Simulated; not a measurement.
# Angle-resolved view of monolayer H-MoS2, strain -1 %, part 2 of 2

Aim: the bands that angle-resolved photoemission would see on monolayer H-MoS2, strain -1 %, and the vacuum level.

DFT, PBEsol, plane-wave PAW, scalar-relativistic; PAW set soft_1.

So far, gap on the k-mesh (eV): step 2 (the crystal that the slab is cut from) 0.842.

## 4. Bands by layer

The main run: bands along the zone's path, the projected DOS and the planar potential.

input.yaml reads:

```yaml
crystal:
  lattice:
    - [3.1373100003, 0.0, 0.0]
    - [-1.5686550001, 2.7169901598, 0.0]
    - [0.0, 0.0, 18.130296]
  atoms:
    - { symbol: S, position: [0.6666666667, 0.3333333333, 0.5858723695] }
    - { symbol: Mo, position: [0.3333333333, 0.6666666667, 0.5] }
    - { symbol: S, position: [0.6666666667, 0.3333333333, 0.4141276305] }
kpoints:
  mp_grid: { grid: [12, 12, 1] }
scf:
  occupations: { method: fermi_dirac, width: 0.02 }
  n_extra_bands: 8
hamiltonian:
  xc: pbesol
  pseudopotentials: { kind: paw, paw: { folder: soft_1 }, xc_functional: pbe }
output:
  forces: true
  write_potential: true
  volumetric_format: []
  dos:
    projected: true
    de: 0.05
    e_range: [-30, 12]
    method: { smearing: { sigma: 0.12, scheme: gaussian } }
  eigenstates:
    kpoints:
      - [0.33333333, 0.33333333, 0.0]
      - [0.31666667, 0.31666667, 0.0]
      - [0.3, 0.3, 0.0]
      - [0.28333333, 0.28333333, 0.0]
      - [0.26666667, 0.26666667, 0.0]
      - [0.25, 0.25, 0.0]
      # [... 40 more points ...]
      - [0.36666667, 0.26666667, 0.0]
      - [0.35, 0.3, 0.0]
    e_range: [-8.0, 6.0]
    unfold:
      supercell_matrix: [[1, 0, 0], [0, 1, 0], [0, 0, 1]]
      layers:
        axis: 3
        edges: [0.193502, 0.435596, 0.466906, 0.533094, 0.564404, 0.806497]
```

Run with:

```
> dft run input.yaml --threads 4 --pin off --max-ram 11264MiB --backend cpu --events-out ev --progress --plain --runs-dir out
```

Numbers of over 12 decimals in the logs are rounded to 6 here.

The log of the run:

```text
[...]
Crystal: 3 atoms, lattice volume = 154.543 Å³
Basis set: ecut = 420 eV, 3001 PW (Γ), exchange–correlation on 48×48×250 points (8 copies of the dense FFT grid, shifted against one another)
Bands: 21, of which v1, the nominal top of the filled ones, is band 13 counted from 1 (12 counted from 0)
Symmetry: 12 space group operations
[...]
k-points: 19 of 144 (time reversal used)
[...]
SCF iter   1: F=—  HF=-6671.595227 eV  |F-HF|=—  |Δ(HF+E_count)|=         —  Δρ=5.06e-2  dr2=5.75e0  ethr=3.10e-3  ⟨swp⟩=11.4  Hψ=3222  notcnv=0
[...]
SCF iter   9: F=-6670.174037 eV  HF=-6670.174037 eV  |F-HF|=4.27e-10  |Δ(HF+E_count)|=   1.17e-8  Δρ=1.26e-6  dr2=1.82e-9  ethr=3.85e-10  ⟨swp⟩=21.3  Hψ=3776  notcnv=0
SCF 1 converged in 9 iterations: F = -6670.174037 eV  dr2 = 1.82e-9
[...]
SCF converged after 9 iterations
Free energy (F): -6670.174037 eV
[...]
Internal energy: -6670.174037 eV  (E = F + TS)
E sigma→0 (E₀):  -6670.174037 eV
Fermi energy:    0.515725 eV
[...]
--- Forces (eV/Å), atoms counted from 1 ---
  atom   1  S      0.00000000    -0.00000000     0.05239797
  atom   2  Mo    -0.00000000    -0.00000000     0.00000000
  atom   3  S      0.00000000    -0.00000000    -0.05239797
  max |Σ_I F_I| component: 9.71e-17 eV/Å
--- Band table (eV; the first three rows and the last of 19) ---
  k-point 0: bands = [... 9 lower, -2.2424, -1.8522, -1.8522, -0.4653, 2.5163, 2.5163, 2.7969, 2.7969, ... 4 higher]
  k-point 1: bands = [... 9 lower, -2.7217, -2.0258, -1.5382, -0.5079, 2.3685, 2.4827, 2.6705, 2.7070, ... 4 higher]
  k-point 2: bands = [... 9 lower, -2.5791, -2.4328, -1.4522, -0.7253, 1.9815, 2.3020, 2.3799, 3.1404, ... 4 higher]
  k-point 18: bands = [... 9 lower, -3.9587, -3.3418, -2.5690, -0.3917, 1.4228, 2.6706, 3.3402, 4.7626, ... 4 higher]
```

It took 18 s on 4 threads of Intel Xeon at 2.50GHz (Skylake/Cascade Lake), shared host; peak memory 0.47 GiB; 41 s of CPU time.

This step gave:

- free energy: -6670.1740 eV
- gap on the k-mesh: 1.815 eV
- share of occupied states in no projected shell: 0.0113 of the occupied states in the window

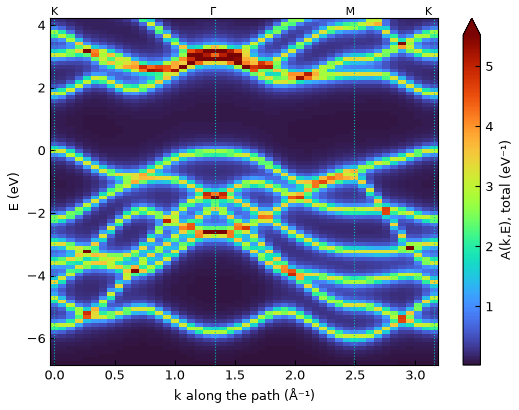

A(k,E), total over k along the path and E. Zero: valence-band maximum.

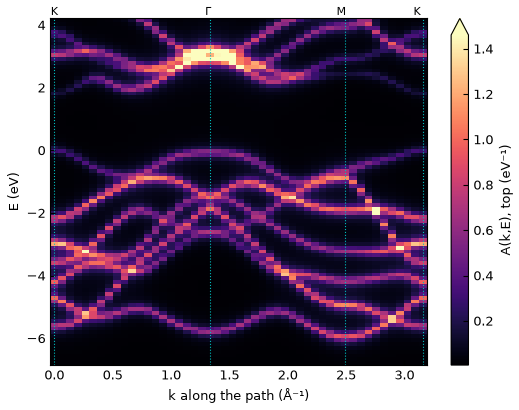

A(k,E), top over k along the path and E. Zero: valence-band maximum.

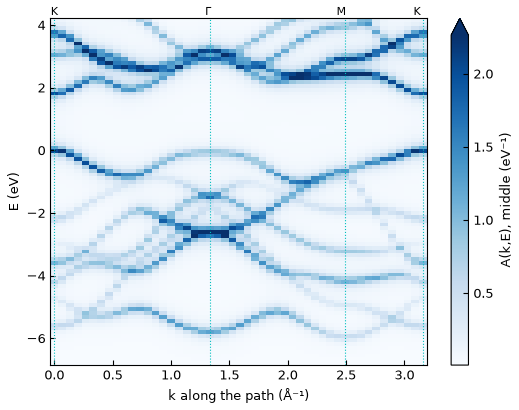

A(k,E), middle over k along the path and E. Zero: valence-band maximum.

Peaks of A(k,E) at the labelled points: for each region the eleven nearest the zero at most, each over 6 % of that point's highest, and the highest may be left out; weight and spread sum the levels within three half widths or 0.3 eV, so near peaks share levels. Peaks of the spectral function, the first 40 of 80 rows:

| point | weight on | E (eV) | A (1/eV) | weight near the peak | rms spread of levels (eV) |
| --- | --- | --- | --- | --- | --- |
| K | total | -5.61 | 3.256 | 1 | 0 |
| K | total | -4.73 | 3.373 | 1 | 0 |
| K | total | -4.21 | 3.416 | 1 | 0 |
| K | total | -3.57 | 3.382 | 1 | 0 |
| K | total | -2.95 | 3.357 | 1 | 0 |
| K | total | -2.17 | 3.271 | 1 | 0 |
| K | total | 0.01 | 3.199 | 1 | 0 |
| K | total | 1.81 | 3.215 | 1 | 0 |
| K | total | 3.07 | 3.28 | 1 | 0 |
| K | total | 3.73 | 3.277 | 1 | 0 |
| K | top | -5.61 | 0.786 | 0.24 | 0 |
| K | top | -4.73 | 1.095 | 0.328 | 0 |
| K | top | -4.21 | 0.971 | 0.283 | 0 |
| K | top | -3.57 | 0.872 | 0.253 | 0 |
| K | top | -2.95 | 1.306 | 0.396 | 0 |
| K | top | -2.17 | 0.94 | 0.287 | 0 |
| K | top | 0.01 | 0.314 | 0.097 | 0 |
| K | top | 1.81 | 0.161 | 0.048 | 0 |
| K | top | 3.07 | 0.805 | 0.25 | 0 |
| K | top | 3.73 | 0.4 | 0.119 | 0 |
| K | middle | -5.61 | 0.632 | 0.195 | 0 |
| K | middle | -4.73 | 0.271 | 0.072 | 0 |
| K | middle | -4.21 | 0.664 | 0.195 | 0 |
| K | middle | -3.57 | 1.159 | 0.356 | 0 |
| K | middle | -2.95 | 0.18 | 0.041 | 0 |
| K | middle | -2.17 | 0.67 | 0.205 | 0 |
| K | middle | 0.01 | 2.219 | 0.697 | 0 |
| K | middle | 1.81 | 1.967 | 0.614 | 0 |
| K | middle | 3.07 | 1.209 | 0.361 | 0 |
| K | middle | 3.73 | 2.033 | 0.627 | 0 |
| Γ | total | -5.79 | 3.181 | 1 | 0 |
| Γ | total | -2.63 | 6.443 | 2 | 0 |
| Γ | total | -1.85 | 3.695 | 1 | 0 |
| Γ | total | -1.45 | 6.588 | 2 | 0 |
| Γ | total | -0.07 | 3.253 | 1 | 0 |
| Γ | total | 2.91 | 7.105 | 4 | 0.14 |
| Γ | total | 3.19 | 7.114 | 4 | 0.14 |
| Γ | top | -5.79 | 0.669 | 0.21 | 0 |
| Γ | top | -2.63 | 0.719 | 0.218 | 0 |
| Γ | top | -1.85 | 1.083 | 0.314 | 0 |

The DOS has structure finer than the step of the table below, so its rows give means over 2 eV, whole bins alone (the curve runs from -16.0 to 6.38 eV). Peaks (eV: height): total -12.1: 4.91, -3.9: 4.82, -3.2: 5.17, 2.7: 4.94; S 3p -5.1: 2.51, -3.9: 2.86, -3.2: 3.20, -1.7: 2.79; Mo 4d -0.8: 1.82, 2.4: 2.99, 2.7: 2.96, 3.0: 2.41; S 3s -12.1: 3.88; Mo 5s -13.9: 0.240, -13.5: 0.264, -13.0: 0.230, -3.8: 0.217.

* holds the states left over by the projection beside any projected weight of its own. Table of DOS by E, zero at the valence-band maximum; means over each step; values in states/eV/cell:

| E (eV) | total | S 3p | Mo 4d | S 3s | Mo 5s | Mo 5p* |
| --- | --- | --- | --- | --- | --- | --- |
| -14 | 0.347 | 0.0126 | 0.00706 | 0.209 | 0.115 | 0.00295 |
| -12 | 1.65 | 0.0431 | 0.221 | 1.32 | 0.0537 | 0.0172 |
| -10 | 0 | 0 | 0 | 0 | 0 | 0 |
| -8 | 0 | 0 | 0 | 0 | 0 | 0 |
| -6 | 1.23 | 0.736 | 0.399 | 0.0288 | 0.0454 | 0.0220 |
| -4 | 2.36 | 1.45 | 0.702 | 0.118 | 0.0453 | 0.0444 |
| -2 | 2.29 | 1.53 | 0.653 | 0.0494 | 0.00816 | 0.0478 |
| 0 | 1.12 | 0.439 | 0.629 | 0.0147 | 0.00929 | 0.0255 |
| 2 | 2.06 | 0.678 | 1.25 | 0.0368 | 0.0239 | 0.0695 |
| 4 | 1.89 | 0.781 | 0.918 | 0.0831 | 0.00449 | 0.108 |

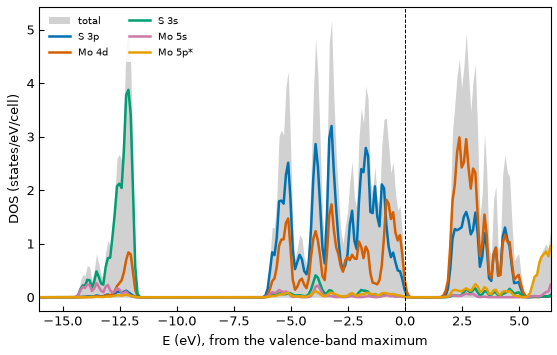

DOS, plotted against E.

This run's widths, added to any smearing of the DOS itself: Gaussian 0.6 eV, Lorentzian 0.1 eV plus 0.05 an eV of depth. Table of intensity by binding energy, zero at the valence-band maximum; values in % of the maximum within 13 eV:

| binding energy (eV) | 21.2 eV | 100 eV | 1253.6 eV | 1486.7 eV | 9251.7 eV |
| --- | --- | --- | --- | --- | --- |
| 0 | 39.7 | 17.8 | 33.0 | 29.8 | 6.61 |
| 2 | 79.1 | 88.9 | 74.2 | 66.9 | 17.5 |
| 4 | 69.7 | 80.9 | 71.5 | 65.3 | 23.9 |
| 6 | 24.1 | 26.9 | 23.6 | 21.4 | 7.25 |
| 8 | 1.24 | 2.15 | 2.37 | 2.26 | 1.53 |
| 10 | 0.479 | 3.43 | 4.66 | 4.62 | 4.36 |
| 12 | - | 61.3 | 88.9 | 88.8 | 87.6 |
| 14 | - | 13.2 | 18.0 | 18.2 | 21.1 |
| 16 | - | - | - | - | - |

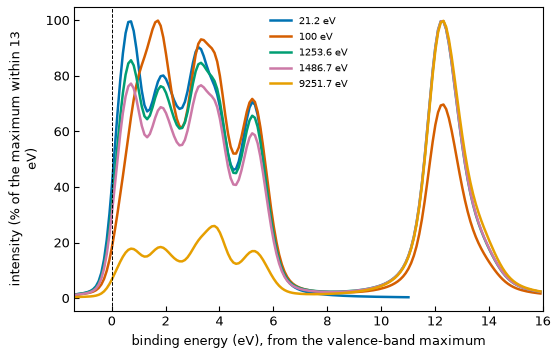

Intensity against binding energy.

Maxima picked by a test of local sharpness, so broad peaks and shoulders can be missing; peaks within 0.45 eV of a curve's cut are left out. Valence peaks, by row:

| photon energy (eV) | binding energy (eV) | height (% of the maximum within 13 eV) | main shell | its share (%) |
| --- | --- | --- | --- | --- |
| 21.2 | 5.243 | 70.66 | Mo 4d | 71.12 |
| 21.2 | 3.243 | 90.41 | Mo 4d | 71.16 |
| 21.2 | 1.893 | 80.24 | Mo 4d | 65.58 |
| 21.2 | 0.6925 | 100 | Mo 4d | 82.96 |
| 100 | 12.29 | 69.84 | S 3s | 93.07 |
| 100 | 5.243 | 71.72 | S 3p | 88.58 |
| 100 | 3.343 | 93.22 | S 3p | 87.58 |
| 100 | 1.693 | 100 | S 3p | 91.41 |
| 1254 | 12.24 | 100 | S 3s | 84.16 |
| 1254 | 5.243 | 65.78 | Mo 4d | 59.26 |
| 1254 | 3.293 | 84.76 | Mo 4d | 58.34 |
| 1254 | 1.843 | 76.36 | Mo 4d | 52.58 |
| 1254 | 0.6925 | 85.68 | Mo 4d | 75.01 |
| 1487 | 12.29 | 100 | S 3s | 85.71 |
| 1487 | 5.243 | 59.43 | Mo 4d | 59.27 |
| 1487 | 3.293 | 76.65 | Mo 4d | 58.3 |
| 1487 | 1.843 | 68.82 | Mo 4d | 52.72 |
| 1487 | 0.6925 | 77.29 | Mo 4d | 75.14 |
| 9252 | 12.29 | 100 | S 3s | 94.88 |
| 9252 | 5.243 | 17 | Mo 4d | 38.77 |
| 9252 | 3.793 | 26.05 | S 3s | 42.79 |
| 9252 | 1.793 | 18.42 | Mo 4d | 36.07 |
| 9252 | 0.7425 | 17.86 | Mo 4d | 59.43 |

From the valence-band maximum. Planar mean, electrostatic potential against z:

| z (Å) | planar mean, electrostatic potential (eV) |
| --- | --- |
| 0 | 5.97 |
| 1 | 5.97 |
| 2 | 5.97 |
| 3 | 5.97 |
| 4 | 5.97 |
| 5 | 5.95 |
| 6 | 5.52 |
| 7 | -3.74 |
| 8 | -7.29 |
| 9 | -18.1 |
| 10 | -6.54 |
| 11 | -5.95 |
| 12 | 5.28 |
| 13 | 5.94 |
| 14 | 5.97 |
| 15 | 5.97 |
| 16 | 5.97 |
| 17 | 5.97 |

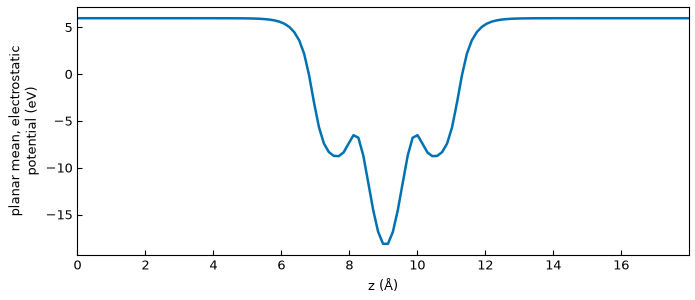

Planar mean, electrostatic potential, plotted against z.

The intensity has structure finer than the step of the table below, so its rows give means over 1 eV, whole bins alone (the curve runs from -16.0 to 1.38 eV). Peaks (eV: height): S K-beta -1.6: 99.9; S K-beta, E along x -3.2: 94.0; S K-beta, E along y -3.2: 94.0; S K-beta, E along z -3.7: 103, -1.5: 132; S L2,3 -12.3: 99.9.

Shapes are the site's partial DOS without matrix elements, which overweights lines from ligand s bands. The intensity by emission energy less the core level's binding energy, zero at the valence-band maximum; means over each step; values in % of the unpolarised maximum:

| emission energy less the core level's binding energy (eV) | S K-beta | S K-beta, E along x | S K-beta, E along y | S K-beta, E along z | S L2,3 | Mo L-beta2 |
| --- | --- | --- | --- | --- | --- | --- |
| -15 | 0.803 | 0.769 | 0.769 | 0.870 | 5.60 | 4.85 |
| -14 | 1.50 | 1.43 | 1.43 | 1.64 | 19.9 | 8.50 |
| -13 | 2.74 | 2.69 | 2.69 | 2.84 | 62.8 | 15.3 |
| -12 | 2.86 | 2.73 | 2.73 | 3.12 | 81.6 | 18.9 |
| -11 | 1.85 | 1.80 | 1.80 | 1.95 | 19.3 | 13.6 |
| -10 | 1.86 | 1.89 | 1.89 | 1.80 | 4.54 | 9.77 |
| -9 | 2.55 | 2.65 | 2.65 | 2.35 | 2.10 | 9.92 |
| -8 | 4.26 | 4.53 | 4.53 | 3.72 | 1.27 | 13.5 |
| -7 | 10.2 | 11.3 | 11.3 | 7.97 | 1.02 | 23.6 |
| -6 | 37.5 | 42.4 | 42.4 | 27.7 | 2.36 | 47.0 |
| -5 | 67.6 | 73.6 | 73.6 | 55.7 | 4.31 | 71.9 |
| -4 | 82.5 | 77.5 | 77.5 | 92.7 | 9.53 | 88.5 |
| -3 | 88.7 | 90.6 | 90.6 | 84.8 | 5.20 | 99.2 |
| -2 | 93.8 | 85.0 | 85.0 | 111 | 4.50 | 97.8 |
| -1 | 80.3 | 65.8 | 65.8 | 109 | 3.28 | 94.8 |
| 0 | 29.6 | 24.3 | 24.3 | 40.4 | 1.04 | 68.4 |

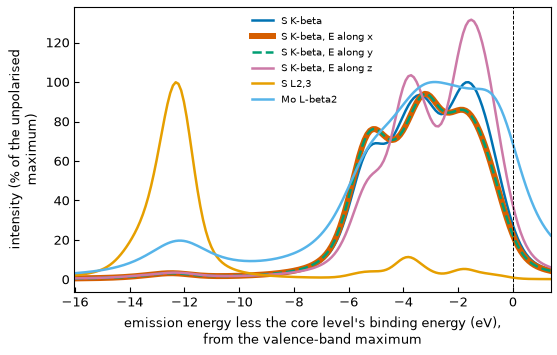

Intensity against emission energy less the core level's binding energy.

Sums over each group's atoms; left-over states aren't shared out by site. Site centres, by row:

| group | element | shell | occupied states | centre of occupied part (eV) | centre up to the window's top (eV) |
| --- | --- | --- | --- | --- | --- |
| layer 1 | S | 3s | 1.735 | -11.37 | -10.29 |
| layer 1 | S | 3p | 4.213 | -3.151 | -1.479 |
| layer 2 | Mo | 5s | 0.5545 | -9.722 | -6.866 |
| layer 2 | Mo | 4d | 5.224 | -3.547 | -0.5194 |
| layer 3 | S | 3s | 1.735 | -11.37 | -10.29 |
| layer 3 | S | 3p | 4.213 | -3.151 | -1.479 |

Shapes are the site's partial DOS without matrix elements, which overweights lines from ligand s bands. Emission peaks, by row:

| line | energy (eV) | height (%) |
| --- | --- | --- |
| S K-beta | -3.393 | 93.49 |
| S K-beta | -1.643 | 100 |
| S K-beta, E along x | -5.093 | 76.25 |
| S K-beta, E along x | -3.193 | 94.06 |
| S K-beta, E along x | -1.893 | 85.98 |
| S K-beta, E along y | -5.093 | 76.25 |
| S K-beta, E along y | -3.193 | 94.06 |
| S K-beta, E along y | -1.893 | 85.98 |
| S K-beta, E along z | -3.743 | 103.5 |
| S K-beta, E along z | -1.543 | 131.6 |
| S L2,3 | -12.29 | 100 |
| S L2,3 | -3.843 | 11.37 |
| S L2,3 | -1.793 | 5.314 |
| Mo L-beta2 | -12.19 | 19.67 |
| Mo L-beta2 | -2.843 | 100 |

Broadened DOS, unweighted empty DOS against E, zero at the valence-band maximum; read off at these points:

| E (eV) | broadened DOS, unweighted empty DOS (states/eV/cell) |
| --- | --- |
| 0.50 | 0 |
| 1.00 | 0.00104 |
| 1.50 | 0.154 |
| 2.00 | 2.00 |
| 2.50 | 4.04 |
| 2.63 | 4.13 |
| 3.00 | 3.58 |
| 3.50 | 2.13 |
| 4.00 | 1.59 |
| 4.50 | 1.78 |
| 5.00 | 0.683 |
| 5.50 | 0.291 |

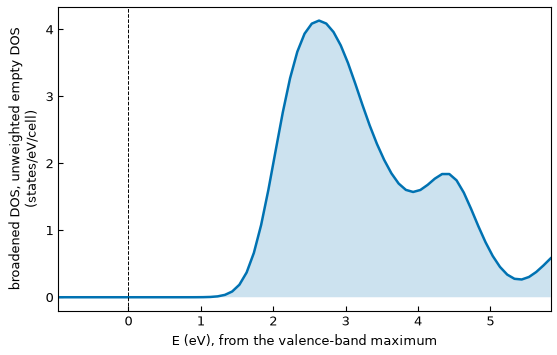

Broadened DOS, unweighted empty DOS against E.

The spectra weight each projected shell by its atomic cross section (Dirac–Hartree–Slater) and angular factor, for unpolarised light with the analyser at 54.7° from the beam. Broadening, on top of any smearing of the DOS itself: a Gaussian of 0.6 eV and a Lorentzian of 0.1 eV plus 0.05 times the binding energy (full widths), Fermi edge at 300 K. Each atom is damped by exp[−depth/(λ cos θ)], θ = 45° from the normal, λ from the universal curve. Curves are cut 10 eV under the photon energy, above any shell that the free atom's threshold puts out of reach, or at the lower edge of the window: 11.1 eV at 21.2 eV, 16 eV at 100 eV, 16 eV at 1253.6 eV, 16 eV at 1486.7 eV and 16 eV at 9251.7 eV. A star in tables and legends marks shells that hold the states left over by the projection (1.1 % of the filled ones), a stand-in for orbitals that the files don't project on. Dipole terms alone, which is rough above 3 keV; no background, satellites or final-state effects.

Share of each shell in the spectrum's area (%), by photon energy:

| shell | 21.2 eV | 100 eV | 1253.6 eV | 1486.7 eV | 9251.7 eV |
| --- | --- | --- | --- | --- | --- |
| S 3s | 0.0 | 25.3 | 31.1 | 33.8 | 69.8 |
| S 3p | 27.7 | 67.8 | 22.8 | 21.4 | 8.4 |
| Mo 5s | 0.0 | 0.5 | 1.0 | 1.2 | 6.1 |
| Mo 4d | 72.2 | 6.4 | 44.9 | 43.4 | 15.2 |

Cross sections used, in Mb an electron:

| shell | 21.2 eV | 100 eV | 1253.6 eV | 1486.7 eV | 9251.7 eV |
| --- | --- | --- | --- | --- | --- |
| S 3s | - | 0.12 | 0.0014 | 9.8e-4 | 1.0e-5 |
| S 3p | 1.1 | 0.13 | 4.3e-4 | 2.5e-4 | 5.0e-7 |
| Mo 5s | 0.022 | 0.014 | 2.9e-4 | 2.2e-4 | 5.6e-6 |
| Mo 4d | 5.0 | 0.021 | 0.0014 | 8.4e-4 | 1.5e-6 |

Regions along c: top from 10.2 to 14.6 Å, middle from 8.5 to 9.7 Å.

States with weight above 0.08 nearest the zero at K of the zone, within the window kept, -6.0 to 4.2 eV (levels that the program groups as degenerate share a row):

| E (eV) | weight, total | weight, top | weight, middle |
| --- | --- | --- | --- |
| -5.61 | 1.00 | 0.24 | 0.20 |
| -4.74 | 1.00 | 0.33 | 0.07 |
| -4.21 | 1.00 | 0.28 | 0.20 |
| -3.57 | 1.00 | 0.25 | 0.36 |
| -2.95 | 1.00 | 0.40 | 0.04 |
| -2.18 | 1.00 | 0.29 | 0.20 |
| 0.00 | 1.00 | 0.10 | 0.70 |
| 1.81 | 1.00 | 0.05 | 0.61 |
| 3.06 | 1.00 | 0.25 | 0.36 |
| 3.73 | 1.00 | 0.12 | 0.63 |

States with weight above 0.08 nearest the zero at Γ of the zone, within the window kept, -6.0 to 4.2 eV (levels that the program groups as degenerate share a row):

| E (eV) | weight, total | weight, top | weight, middle |
| --- | --- | --- | --- |
| -5.79 | 1.00 | 0.21 | 0.41 |
| -2.62 | 2.00 | 0.22 | 1.14 |
| -1.85 | 1.00 | 0.31 | 0.09 |
| -1.46 | 2.00 | 0.35 | 0.64 |
| -0.07 | 1.00 | 0.20 | 0.31 |
| 2.91 | 2.00 | 0.52 | 0.52 |
| 3.19 | 2.00 | 0.62 | 0.60 |

States with weight above 0.08 nearest the zero at M of the zone, within the window kept, -6.0 to 4.2 eV (levels that the program groups as degenerate share a row):

| E (eV) | weight, total | weight, top | weight, middle |
| --- | --- | --- | --- |
| -5.96 | 1.00 | 0.29 | 0.17 |
| -4.95 | 1.00 | 0.34 | 0.10 |
| -4.17 | 1.00 | 0.22 | 0.39 |
| -3.21 | 1.00 | 0.20 | 0.27 |
| -1.91 | 1.00 | 0.32 | 0.15 |
| -0.88 | 1.00 | 0.33 | 0.12 |
| -0.65 | 1.00 | 0.17 | 0.42 |
| 2.42 | 1.00 | 0.04 | 0.83 |
| 2.93 | 1.00 | 0.09 | 0.62 |
| 3.96 | 1.00 | 0.19 | 0.32 |

The largest force component on a free atom is 0.052 eV/Å, a little over the usual target of 0.03 eV/Å.

## 5. Results

```json
{
  "ionisation potential": "5.97 eV",
  "electron affinity (Kohn–Sham)": "4.15 eV"
}
```

**Reading.** The valence top of monolayer H-MoS2, strain -1 % lies 5.97 eV below the vacuum and the lowest empty level 4.15 eV. The gap on the path is direct at K. The scalar-relativistic gap is 0.97 eV wider than in the crystal as given, the usual direction, since the bands that disperse along the stacking narrow in few sheets; relaxation of the sheet may add to it. At 21.2 eV the valence spectrum has its highest listed peaks within 10.7 eV at 0.7 eV (Mo 4d), 1.9 eV (Mo 4d), 3.2 eV (Mo 4d) and 5.2 eV (Mo 4d). At 1486.7 eV the valence spectrum has its highest listed peaks within 13 eV at 0.7 eV (Mo 4d), 1.8 eV (Mo 4d), 3.3 eV (Mo 4d), 5.2 eV (Mo 4d) and 12.3 eV (S 3s). The shell named is the one with most of the intensity, cross sections included, not always the one with most states there. In the main run, from 1486.7 eV towards hard X-rays the S 3s share grows by 36 points, as its cross section falls more slowly with photon energy than those of the shells it gains on. The strain counts from the parent's lattice, not from this functional's own. The affinity uses the Kohn–Sham gap, which is too small, so the true affinity is lower and the true ionisation potential usually higher.

[Logs are printed without paths, hosts, clocks, repeated set-up lines and the standing remarks that a program may print on its own settings, such as how far it seeks lower states.]

[Hosts, paths, dates, database ids (printed as entryN), source tags and the programs' standing remarks are cut or masked in the printed files.]

[Maps of the electrostatic potential energy from the program leave out the sawtooth potential of an applied field or a dipole correction, so their vacuum need not be flat; work functions include it.]
